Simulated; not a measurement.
# Ta₅Ga₃ seen along its three axes

Ta₅Ga₃ in the tetragonal space group I4/mcm, a = 6.709 Å and c = 11.830 Å. The picture shows the structure after relaxing cell and atoms with r²SCAN.

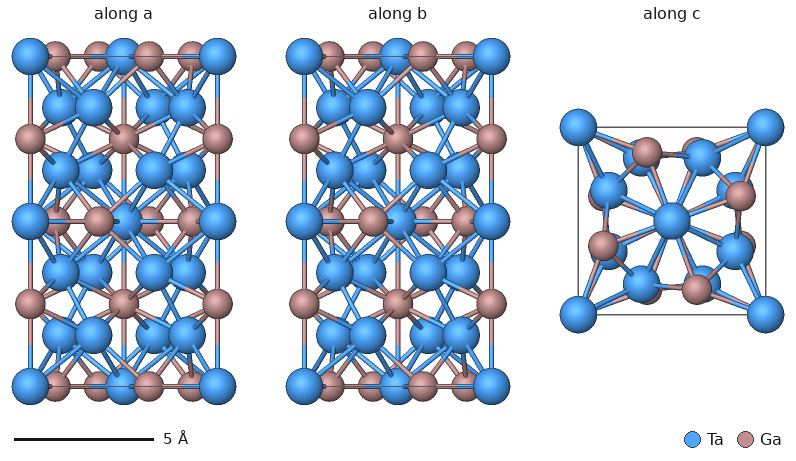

Down c the outline of the cell is a square, 6.71 Å on a side. The other two views show the cell's height c = 11.83 Å.

Atoms that lie behind one another merge in such a view: the 53 balls drawn show at 43 places down a, 43 places down b and 21 places down c.

Whether Ta₅Ga₃ takes this structure at room conditions isn't tested here.

Measured cost: 6.3 min on 4 threads of Arm Neoverse V1, shared host (cell relaxation, r2SCAN, Ta5Ga3, 16 atoms, k-mesh 8×8×8, cutoff 500 eV).
